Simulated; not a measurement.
# C2H6ClNSi: single points with varied inputs

How do the results and run time of C2H6ClNSi respond when the settings are drawn wide?

Method: the settings change from run to run; program: unnamed code, Gaussian basis.

**1. The relaxed structure**

The geometry comes from an earlier relaxation with PBE0-D4 in a triple-zeta def2 set; it is a stationary point, not always the lowest conformer.

SMILES `C[SiH2]C(=N)Cl`, 11 atoms, charge 0, spin multiplicity 1.

Atoms are counted from 1 here; the program's logs count them from 0.

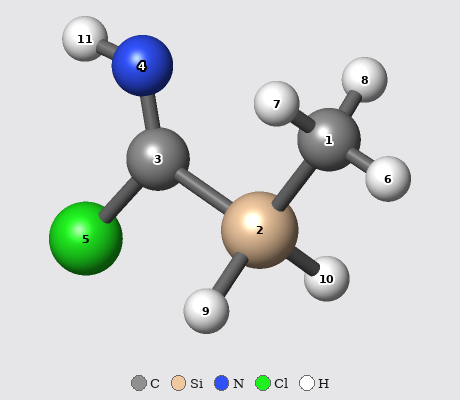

The structure; carbon grey, silicon light orange, nitrogen blue, chlorine green, hydrogen white; atoms are numbered from 1 in the order of the file.

**2. BHLYP/def2-SVPD**

This run has charge +1, multiplicity 2, a grid of angular degree 11, D3(BJ) dispersion.

in.yaml

```yaml
crystal:
  periodic: [false, false, false]
  atoms:
    - {symbol: C, position_ang: [-1.168381, 0.437227, 1.130895]}
    - {symbol: Si, position_ang: [-0.086014, 0.817318, -0.330913]}
    - {symbol: C, position_ang: [0.969663, -0.703707, -0.744897]}
    - {symbol: N, position_ang: [0.915914, -1.778460, -0.111105]}
    - {symbol: Cl, position_ang: [2.058655, -0.456130, -2.137881]}
    - {symbol: H, position_ang: [-1.787996, 1.299607, 1.387474]}
    - {symbol: H, position_ang: [-0.559217, 0.175505, 1.998088]}
    - {symbol: H, position_ang: [-1.822350, -0.408627, 0.910776]}
    - {symbol: H, position_ang: [0.863521, 1.928834, -0.068465]}
    - {symbol: H, position_ang: [-0.865265, 1.133155, -1.555266]}
    - {symbol: H, position_ang: [1.546573, -2.501620, -0.458005]}
basis:
  gaussian: {orbitals: def2-SVPD, final_grid: {core_spheres: 5, valence_spheres: 4, degree: 11}}
total_charge: 1
magnetization: {spin_polarized: true, initial_magnetization: 1}
hamiltonian: {xc: {name: BHLYP}, dispersion: d3bj}
```

Launch:

```
$ dft run in.yaml --threads 4 --pin off --events-out ev --progress --plain --max-ram 10444MiB
```

Output:

```text
Functional definition: BHLYP
  name "BHLYP"
  cite "Becke, J. Chem. Phys. 98, 1372 (1993) doi:10.1063/1.464304"
  cite "Becke, Phys. Rev. A 38, 3098 (1988) doi:10.1103/PhysRevA.38.3098"
  cite "Lee, Yang & Parr, Phys. Rev. B 37, 785 (1988) doi:10.1103/PhysRevB.37.785"
  parameter a = 0.5
  exchange = (1 - a)*b88_x + a*exact_x
  correlation = lyp_c
1541 factors; their error is unknown
mean field evaluation 1: about -24029.1090 eV, gradient 4.7e1 eV
mean field evaluation 2: about -24007.4273 eV, gradient 7.7e1 eV
mean field evaluation 4: about -24039.4333 eV, gradient 4.9e0 eV
mean field evaluation 8: about -24039.7519 eV, gradient 1.3e0 eV
mean field evaluation 16: about -24040.6391 eV, gradient 2.2e-3 eV
mean field evaluation 32: about -24039.2210 eV, gradient 1.0e1 eV
mean field -24040.63905935 eV, -883.4771901005 hartree, gradient 1.2e-5 eV, S^2 0.770966; 4 other end points of the search recorded, 0 dependent functions left out
reference -24040.63920261 eV, -883.4771953653 hartree; 28, 27 occupied and 131, 132 virtual orbitals, 1541 factors
Total energy: -24041.02642916 eV, -883.4914256785 hartree
```

Wall time 8.5 s (4 threads of Intel Xeon Platinum 8488C, shared host); peak memory 0.78 GiB.

⟨S²⟩ 0.771.

**3. rPW86-PBE/cc-pVTZ-DK**

in.yaml: that of step 2 with these lines changed.

```diff
@@ -15,5 +15,3 @@
 basis:
-  gaussian: {orbitals: def2-SVPD, final_grid: {core_spheres: 5, valence_spheres: 4, degree: 11}}
-total_charge: 1
-magnetization: {spin_polarized: true, initial_magnetization: 1}
-hamiltonian: {xc: {name: BHLYP}, dispersion: d3bj}
+  gaussian: {orbitals: cc-pVTZ-DK}
+hamiltonian: {xc: {name: rPW86-PBE}}
```

The command is unchanged.

Output:

```text
Functional definition: rPW86-PBE
  name "rPW86-PBE"
  cite "Murray, Lee & Langreth, J. Chem. Theory Comput. 5, 2754 (2009) doi:10.1021/ct900365q"
  cite "Perdew, Burke & Ernzerhof, Phys. Rev. Lett. 77, 3865 (1996) doi:10.1103/PhysRevLett.77.3865"
  parent pbe
  exchange = rpw86_x
  correlation = pbe_c
1415 factors; their error is unknown
mean field evaluation 1: about -24129.8380 eV, gradient 9.3e1 eV
mean field evaluation 2: about -24045.0754 eV, gradient 1.8e2 eV
mean field evaluation 4: about -24146.6528 eV, gradient 2.8e1 eV
mean field evaluation 8: about -24148.2260 eV, gradient 3.2e-1 eV
mean field evaluation 16: about -24148.1802 eV, gradient 1.7e-4 eV
mean field -24148.18015388 eV, -887.4292524307 hartree, gradient 5.7e-5 eV, S^2 0.000000; 0 other end points of the search recorded, 0 dependent functions left out
reference -24148.18027145 eV, -887.4292567512 hartree; 28, 28 occupied and 214, 214 virtual orbitals, 1415 factors
Total energy: -24148.18027145 eV, -887.4292567512 hartree
Relativity: scalar
```

It took 4.4 s on 4 threads of Intel Xeon Platinum 8488C, shared host.

**4. wB97M-V/def2-SVP**

This run has charge +1, multiplicity 2.

in.yaml: that of step 3 with these lines changed.

```diff
@@ -15,3 +15,5 @@
 basis:
-  gaussian: {orbitals: cc-pVTZ-DK}
-hamiltonian: {xc: {name: rPW86-PBE}}
+  gaussian: {orbitals: def2-SVP}
+total_charge: 1
+magnetization: {spin_polarized: true, initial_magnetization: 1}
+hamiltonian: {xc: {name: wB97M-V}}
```

Same command.

Output:

```text
Functional definition: wB97M-V
  name "wB97M-V"
  cite "Mardirossian & Head-Gordon, J. Chem. Phys. 144, 214110 (2016) doi:10.1063/1.4952647"
  cite "Becke, J. Chem. Phys. 107, 8554 (1997) doi:10.1063/1.475007"
  cite "Vydrov & Van Voorhis, J. Chem. Phys. 133, 244103 (2010) doi:10.1063/1.3521275"
  # Of w^i u^j: cxij and so on, Table III.
  parameter omega = 0.3/bohr
  parameter cx = 0.15
  parameter cx01 = 1.007
  parameter cx10 = 0.259
  parameter css00 = 0.443
  parameter css04 = -1.437
  parameter css10 = -4.535
  parameter css20 = -3.390
  parameter css43 = 4.278
  parameter cos00 = 1.000
  parameter cos10 = 1.358
  parameter cos20 = 2.924
  parameter cos21 = -8.812
  parameter cos60 = -1.390
  parameter cos61 = 9.142
  parameter b = 6.0
  parameter c = 0.01
  gx(w, u) = 1 - cx + cx01*u + cx10*w
  gss(w, u) = css00 + css04*u^4 + css10*w + css20*w^2 + css43*w^4*u^3
  gos(w, u) = cos00 + cos10*w + (cos20 + cos21*u)*w^2 + (cos60 + cos61*u)*w^6
  exchange = spin_sum(e_x_unif_sr(omega)*gx(b97_w, b97_u_x)) + cx*exact_x_sr(omega) + exact_x_lr(omega)
  correlation = spin_sum(e_c_pw_mod_same_spin*gss(b97_w, b97_u_same))
      + integral(e_c_pw_mod_opposite_spin*gos(b97_w_opposite, b97_u_opposite)) + vv10(b, c)
1072 factors; integrals over basis functions are off by at most 1.2e-3 eV
314 factors; integrals over basis functions are off by at most 8.1e-6 eV
mean field evaluation 1: about -24030.5806 eV, gradient 4.3e1 eV
mean field evaluation 2: about -24021.8966 eV, gradient 6.1e1 eV
mean field evaluation 4: about -24039.1346 eV, gradient 3.5e0 eV
mean field evaluation 8: about -24039.3629 eV, gradient 8.0e-1 eV
mean field evaluation 16: about -24039.6139 eV, gradient 1.5e-1 eV
mean field evaluation 32: about -24039.6141 eV, gradient 1.2e-4 eV
mean field -24039.61414670 eV, -883.4395252557 hartree, gradient 3.5e-5 eV, S^2 0.761167; 4 other end points of the search recorded, 0 dependent functions left out
reference -24039.61418710 eV, -883.4395267403 hartree; 28, 27 occupied and 80, 81 virtual orbitals, 1072 factors
Total energy: -24039.61418710 eV, -883.4395267403 hartree
```

Run time: 13 s. Hardware: 4 threads of Intel Xeon Platinum 8488C, shared host.

⟨S²⟩ 0.761.

**5. SVWN5/aug-pcseg-2**

in.yaml: that of step 4 with these lines changed.

```diff
@@ -15,5 +15,4 @@
 basis:
-  gaussian: {orbitals: def2-SVP}
-total_charge: 1
-magnetization: {spin_polarized: true, initial_magnetization: 1}
-hamiltonian: {xc: {name: wB97M-V}}
+  gaussian: {orbitals: aug-pcseg-2}
+hamiltonian: {xc: {name: SVWN5}}
+output: {forces: true}
```

Launched as before.

Output:

```text
Functional definition: SVWN5
  name "SVWN5"
  cite "Dirac, Proc. Camb. Phil. Soc. 26, 376 (1930) doi:10.1017/S0305004100016108"
  cite "Slater, Phys. Rev. 81, 385 (1951) doi:10.1103/PhysRev.81.385"
  cite "Vosko, Wilk & Nusair, Can. J. Phys. 58, 1200 (1980) doi:10.1139/p80-159"
  exchange = slater_x
  correlation = vwn5_c
1611 factors; their error is unknown
mean field evaluation 1: about -23936.4646 eV, gradient 1.0e2 eV
mean field evaluation 2: about -23782.9663 eV, gradient 2.2e2 eV
mean field evaluation 4: about -23955.6773 eV, gradient 4.7e1 eV
mean field evaluation 8: about -23960.6248 eV, gradient 3.2e-1 eV
mean field evaluation 16: about -23960.5763 eV, gradient 2.3e-3 eV
mean field -23960.57632778 eV, -880.5349389840 hartree, gradient 1.7e-5 eV, S^2 0.000000; 0 other end points of the search recorded, 0 dependent functions left out
the calculation of the forces begins
reference -23960.57639928 eV, -880.5349416115 hartree; 28, 28 occupied and 348, 348 virtual orbitals, 1611 factors
Total energy: -23960.57639928 eV, -880.5349416115 hartree
Atom 0 at    -1.168381     0.437227     1.130895 Å, force     0.281486     0.101832    -0.381769 eV/Å
Atom 1 at    -0.086014     0.817318    -0.330913 Å, force    -0.027310    -0.355515     0.222342 eV/Å
Atom 2 at     0.969663    -0.703707    -0.744897 Å, force    -0.143997     0.261097     0.030448 eV/Å
Atom 3 at     0.915914    -1.778460    -0.111105 Å, force    -0.238797     0.254331     0.138655 eV/Å
Atom 4 at     2.058655    -0.456130    -2.137881 Å, force    -0.034690     0.044921     0.014948 eV/Å
Atom 5 at    -1.787996     1.299607     1.387474 Å, force    -0.149583     0.218841     0.056213 eV/Å
Atom 6 at    -0.559217     0.175505     1.998088 Å, force     0.170722    -0.074246     0.213091 eV/Å
Atom 7 at    -1.822350    -0.408627     0.910776 Å, force    -0.156718    -0.225676    -0.068617 eV/Å
Atom 8 at     0.863521     1.928834    -0.068465 Å, force     0.116204     0.115431     0.015072 eV/Å
Atom 9 at    -0.865265     1.133155    -1.555266 Å, force    -0.070544     0.029453    -0.145577 eV/Å
Atom 10 at     1.546573    -2.501620    -0.458005 Å, force     0.253226    -0.370469    -0.094805 eV/Å
Dipole moment:    -0.151292     0.045811     0.151296 e Å
```

Run time: 4.5 s. Hardware: 4 threads of Intel Xeon Platinum 8488C, shared host; peak memory 0.71 GiB.

Largest force 0.485 eV/Å, dipole 1.05 D.

**6. PBE-QIDH/cc-pVTZ**

Set apart from the defaults: charge -1, multiplicity 2, atoms shaken by 0.03 Å, high accuracy.

in.yaml

```yaml
crystal:
  periodic: [false, false, false]
  atoms:
    - {symbol: C, position_ang: [-1.177149, 0.499746, 1.089212]}
    - {symbol: Si, position_ang: [-0.048135, 0.845897, -0.325422]}
    - {symbol: C, position_ang: [0.998777, -0.696144, -0.711554]}
    - {symbol: N, position_ang: [0.898128, -1.723328, -0.112773]}
    - {symbol: Cl, position_ang: [2.052272, -0.404934, -2.148097]}
    - {symbol: H, position_ang: [-1.757581, 1.364438, 1.416910]}
    - {symbol: H, position_ang: [-0.579267, 0.210571, 1.962192]}
    - {symbol: H, position_ang: [-1.837080, -0.427372, 0.952084]}
    - {symbol: H, position_ang: [0.915306, 1.918412, -0.034270]}
    - {symbol: H, position_ang: [-0.839349, 1.092138, -1.491925]}
    - {symbol: H, position_ang: [1.522198, -2.488523, -0.433508]}
basis:
  gaussian: {orbitals: cc-pVTZ}
total_charge: -1
magnetization: {spin_polarized: true, initial_magnetization: 1}
hamiltonian: {xc: {name: PBE-QIDH}}
accuracy: high
```

Same command.

Output:

```text
Functional definition: PBE-QIDH
  name "PBE-QIDH"
  cite "Brémond, Sancho-García, Pérez-Jiménez & Adamo, J. Chem. Phys. 141, 031101 (2014) doi:10.1063/1.4890314"
  cite "Perdew, Burke & Ernzerhof, Phys. Rev. Lett. 77, 3865 (1996) doi:10.1103/PhysRevLett.77.3865"
  parameter a = 3^(-1/3)
  parameter c = 1/3
  exchange = (1 - a)*pbe_x + a*exact_x
  correlation = (1 - c)*pbe_c + c*(mp2_os + mp2_ss)
4309 factors; integrals over basis functions are off by at most 1.8e-8 eV
mean field evaluation 1: about -24033.3311 eV, gradient 2.7e1 eV
mean field evaluation 2: about -24033.3413 eV, gradient 2.7e1 eV
mean field evaluation 4: about -24036.5322 eV, gradient 3.0e0 eV
mean field evaluation 8: about -24036.6077 eV, gradient 2.1e-1 eV
mean field evaluation 16: about -24036.6092 eV, gradient 1.6e-3 eV
mean field evaluation 32: about -24036.6092 eV, gradient 1.1e-6 eV
mean field -24036.60915701 eV, -883.3290939214 hartree, gradient 3.6e-8 eV, S^2 0.758954; 2 other end points of the search recorded, 0 dependent functions left out
13 core orbitals not correlated: weight in the atoms' cores, before any rotation towards them, 1.000 or more for the frozen orbitals, at most 0.000 for the correlated occupied ones
reference -24036.60915822 eV, -883.3290939659 hartree; 16, 15 occupied and 213, 214 virtual orbitals, 4309 factors
second order -26.69893797 eV of doubles, -0.00000000 eV of singles
Total energy: -24045.50880421 eV, -883.6561499236 hartree
```

Run time: 33 s. Hardware: 4 threads of Intel Xeon Platinum 8488C, shared host; peak memory 2 GiB.

⟨S²⟩ 0.759.

**7. r2SCAN0/def2-mTZVPP**

Set apart from the defaults: multiplicity 3, restricted open-shell orbitals, a grid of angular degree 11.

in.yaml

```yaml
crystal:
  periodic: [false, false, false]
  atoms:
    - {symbol: C, position_ang: [-1.168381, 0.437227, 1.130895]}
    - {symbol: Si, position_ang: [-0.086014, 0.817318, -0.330913]}
    - {symbol: C, position_ang: [0.969663, -0.703707, -0.744897]}
    - {symbol: N, position_ang: [0.915914, -1.778460, -0.111105]}
    - {symbol: Cl, position_ang: [2.058655, -0.456130, -2.137881]}
    - {symbol: H, position_ang: [-1.787996, 1.299607, 1.387474]}
    - {symbol: H, position_ang: [-0.559217, 0.175505, 1.998088]}
    - {symbol: H, position_ang: [-1.822350, -0.408627, 0.910776]}
    - {symbol: H, position_ang: [0.863521, 1.928834, -0.068465]}
    - {symbol: H, position_ang: [-0.865265, 1.133155, -1.555266]}
    - {symbol: H, position_ang: [1.546573, -2.501620, -0.458005]}
basis:
  gaussian: {orbitals: def2-mTZVPP, final_grid: {core_spheres: 5, valence_spheres: 4, degree: 11}}
magnetization: {spin_polarized: false, initial_magnetization: 2}
hamiltonian: {xc: {name: r2SCAN0}}
```

Launched as before.

Output:

```text
Functional definition: r2SCAN0
  name "r2SCAN0"
  cite "Bursch, Neugebauer, Ehlert & Grimme, J. Chem. Phys. 156, 134105 (2022) doi:10.1063/5.0086040"
  cite "Furness, Kaplan, Ning, Perdew & Sun, J. Phys. Chem. Lett. 11, 8208 (2020) doi:10.1021/acs.jpclett.0c02405"
  cite "Furness, Kaplan, Ning, Perdew & Sun, J. Phys. Chem. Lett. 11, 9248 (2020) doi:10.1021/acs.jpclett.0c03077"
  parent r2scan
  parameter a = 0.25
  parameter k0 = 0.174
  parameter k1 = 0.065
  parameter a1 = 4.9479
  exchange = (1 - a)*r2scan_x(k0 = k0, k1 = k1, a1 = a1) + a*exact_x
  correlation = r2scan_c
1399 factors; their error is unknown
mean field evaluation 1: about -24038.6460 eV, gradient 7.6e1 eV
mean field evaluation 2: about -23974.9382 eV, gradient 1.5e2 eV
mean field evaluation 4: about -24052.2393 eV, gradient 2.9e1 eV
mean field evaluation 8: about -24054.6827 eV, gradient 6.9e-1 eV
mean field evaluation 16: about -24054.8222 eV, gradient 5.2e-3 eV
mean field evaluation 32: about -24038.8096 eV, gradient 7.6e1 eV
mean field evaluation 64: about -24046.3273 eV, gradient 5.2e1 eV
mean field evaluation 96: about -24053.9834 eV, gradient 6.6e0 eV
mean field -24054.82218673 eV, -883.9984104182 hartree, gradient 1.1e-5 eV, S^2 2.000000; 4 other end points of the search recorded, 0 dependent functions left out
reference -24054.82219535 eV, -883.9984107350 hartree; 29, 27 occupied and 117, 119 virtual orbitals, 1399 factors
Total energy: -24054.82219535 eV, -883.9984107350 hartree
```

It took 14 s on 4 threads of Intel Xeon Platinum 8488C, shared host; peak memory 0.72 GiB.

**8. r2SCAN/cc-pVDZ**

in.yaml: that of step 7 with these lines changed.

```diff
@@ -15,4 +15,3 @@
 basis:
-  gaussian: {orbitals: def2-mTZVPP, final_grid: {core_spheres: 5, valence_spheres: 4, degree: 11}}
-magnetization: {spin_polarized: false, initial_magnetization: 2}
-hamiltonian: {xc: {name: r2SCAN0}}
+  gaussian: {orbitals: cc-pVDZ}
+hamiltonian: {xc: {name: r2SCAN}}
```

Launched as before.

Output:

```text
Functional definition: r2SCAN
  name "r2SCAN"
  cite "Furness, Kaplan, Ning, Perdew & Sun, J. Phys. Chem. Lett. 11, 8208 (2020) doi:10.1021/acs.jpclett.0c02405"
  cite "Furness, Kaplan, Ning, Perdew & Sun, J. Phys. Chem. Lett. 11, 9248 (2020) doi:10.1021/acs.jpclett.0c03077"
  parent r2scan
  parameter k0 = 0.174
  parameter k1 = 0.065
  parameter a1 = 4.9479
  exchange = r2scan_x(k0 = k0, k1 = k1, a1 = a1)
  correlation = r2scan_c
1408 factors; their error is unknown
mean field evaluation 1: about -24048.5369 eV, gradient 6.6e1 eV
mean field evaluation 2: about -24016.1654 eV, gradient 1.2e2 eV
mean field evaluation 4: about -24058.3101 eV, gradient 1.1e1 eV
mean field evaluation 8: about -24058.5843 eV, gradient 3.2e-1 eV
mean field evaluation 16: about -24058.5322 eV, gradient 9.8e-5 eV
mean field -24058.53224283 eV, -884.1347524651 hartree, gradient 1.4e-5 eV, S^2 0.000000; 0 other end points of the search recorded, 0 dependent functions left out
reference -24058.53225287 eV, -884.1347528340 hartree; 28, 28 occupied and 80, 80 virtual orbitals, 1408 factors
Total energy: -24058.53225287 eV, -884.1347528340 hartree
```

Run time: 1.9 s. Hardware: 4 threads of Intel Xeon Platinum 8488C, shared host.

**9. revPBE0/pcseg-2**

Options: density fitting with def2-universal-jkfit, D3(BJ) dispersion.

in.yaml: that of step 8 with these lines changed.

```diff
@@ -15,3 +15,3 @@
 basis:
-  gaussian: {orbitals: cc-pVDZ}
-hamiltonian: {xc: {name: r2SCAN}}
+  gaussian: {orbitals: pcseg-2, fitting: {mean_field: def2-universal-jkfit}}
+hamiltonian: {xc: {name: revPBE0}, dispersion: d3bj}
```

Same command.

Output:

```text
Functional definition: revPBE0
  name "revPBE0"
  cite "Zhang & Yang, Phys. Rev. Lett. 80, 890 (1998) doi:10.1103/PhysRevLett.80.890"
  cite "Adamo & Barone, J. Chem. Phys. 110, 6158 (1999) doi:10.1063/1.478522"
  cite "Perdew, Burke & Ernzerhof, Phys. Rev. Lett. 77, 3865 (1996) doi:10.1103/PhysRevLett.77.3865"
  parameter a = 0.25
  parameter kappa = 1.245
  parameter beta = 0.06672455060314922
  exchange = (1 - a)*pbe_x(kappa = kappa, mu = beta*pi^2/3) + a*exact_x
  correlation = pbe_c(beta = beta)
591 factors; integrals over basis functions are off by at most 1.2e0 eV
mean field evaluation 1: about -24048.5200 eV, gradient 7.1e1 eV
mean field evaluation 2: about -24030.0595 eV, gradient 1.1e2 eV
mean field evaluation 4: about -24059.0978 eV, gradient 9.0e0 eV
mean field evaluation 8: about -24059.2762 eV, gradient 2.1e-1 eV
mean field evaluation 16: about -24059.2763 eV, gradient 2.7e-5 eV
mean field -24059.27629386 eV, -884.1620958361 hartree, gradient 2.7e-5 eV, S^2 0.000000; 0 other end points of the search recorded, 0 dependent functions left out
reference -24059.27634514 eV, -884.1620977207 hartree; 28, 28 occupied and 214, 214 virtual orbitals, 591 factors
Total energy: -24059.85342473 eV, -884.1833050044 hartree
```

It took 2 s on 4 threads of Intel Xeon Platinum 8488C, shared host.

**10. PBE0-DH/aug-pcseg-2**

Set apart from the defaults: high accuracy.

in.yaml: that of step 9 with these lines changed.

```diff
@@ -15,3 +15,4 @@
 basis:
-  gaussian: {orbitals: pcseg-2, fitting: {mean_field: def2-universal-jkfit}}
-hamiltonian: {xc: {name: revPBE0}, dispersion: d3bj}
+  gaussian: {orbitals: aug-pcseg-2}
+hamiltonian: {xc: {name: PBE0-DH}}
+accuracy: high
```

The command is unchanged.

Output:

```text
Functional definition: PBE0-DH
  name "PBE0-DH"
  cite "Brémond & Adamo, J. Chem. Phys. 135, 024106 (2011) doi:10.1063/1.3604569"
  cite "Perdew, Burke & Ernzerhof, Phys. Rev. Lett. 77, 3865 (1996) doi:10.1103/PhysRevLett.77.3865"
  parameter a = 1/2
  parameter c = 1/8
  exchange = (1 - a)*pbe_x + a*exact_x
  correlation = (1 - c)*pbe_c + c*(mp2_os + mp2_ss)
5716 factors; integrals over basis functions are off by at most 3.6e-9 eV
mean field evaluation 1: about -24040.4262 eV, gradient 5.9e1 eV
mean field evaluation 2: about -24040.5314 eV, gradient 5.9e1 eV
mean field evaluation 4: about -24047.6201 eV, gradient 1.2e1 eV
mean field evaluation 8: about -24047.9498 eV, gradient 1.0e0 eV
mean field evaluation 16: about -24047.9527 eV, gradient 3.6e-4 eV
mean field -24047.95273123 eV, -883.7459625849 hartree, gradient 1.9e-8 eV, S^2 0.000000; 0 other end points of the search recorded, 0 dependent functions left out
13 core orbitals not correlated: weight in the atoms' cores, before any rotation towards them, 1.000 or more for the frozen orbitals, at most 0.000 for the correlated occupied ones
reference -24047.95273573 eV, -883.7459627504 hartree; 15, 15 occupied and 348, 348 virtual orbitals, 5716 factors
second order -28.65160692 eV of doubles, -0.00000000 eV of singles
Total energy: -24051.53418660 eV, -883.8775786421 hartree
```

It took 51 s on 4 threads of Intel Xeon Platinum 8488C, shared host; peak memory 5 GiB.

**11. All runs side by side**

| level | charge | multiplicity | geometry | functions | energy (eV) | time |
| --- | --- | --- | --- | --- | --- | --- |
| BHLYP/def2-SVPD | 1 | 2 | relaxed | 159 | -24041.026 | 8.5 s |
| rPW86-PBE/cc-pVTZ-DK | 0 | 1 | relaxed | 242 | -24148.180 | 4.4 s |
| wB97M-V/def2-SVP | 1 | 2 | relaxed | 108 | -24039.614 | 13 s |
| SVWN5/aug-pcseg-2 | 0 | 1 | relaxed | 376 | -23960.576 | 4.5 s |
| PBE-QIDH/cc-pVTZ | -1 | 2 | shaken | 242 | -24045.509 | 33 s |
| r2SCAN0/def2-mTZVPP | 0 | 3 | relaxed | 146 | -24054.822 | 14 s |
| r2SCAN/cc-pVDZ | 0 | 1 | relaxed | 108 | -24058.532 | 1.9 s |
| revPBE0/pcseg-2 | 0 | 1 | relaxed | 242 | -24059.853 | 2 s |
| PBE0-DH/aug-pcseg-2 | 0 | 1 | relaxed | 376 | -24051.534 | 51 s |

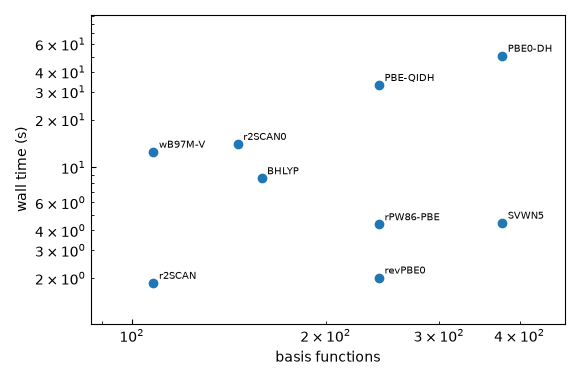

Wall time against the number of basis functions (shared host).

**12. Summary of results**

```
                                         quantity                      value
                                             runs                          9
                                         quickest      r2SCAN/cc-pVDZ, 1.9 s
                                          slowest  PBE0-DH/aug-pcseg-2, 51 s
spread of total energies, same state and geometry                   187.6 eV
```

**Reading.** Run time spans a factor of 27, from r2SCAN/cc-pVDZ to PBE0-DH/aug-pcseg-2. The jobs differ in tasks and options as well as level. The totals spread over 188 eV; they can't be compared across methods or bases. Some of these runs are scalar-relativistic and others not, which shifts the totals of all-electron atoms past neon by several eV an atom and more; core potentials, where a basis has them, take the core out of the total altogether. At the PBE0-D4/def2-TZVP geometry and in the same state, the sound runs without point charges leave forces up to 0.49 eV/Å (SVWN5/aug-pcseg-2).
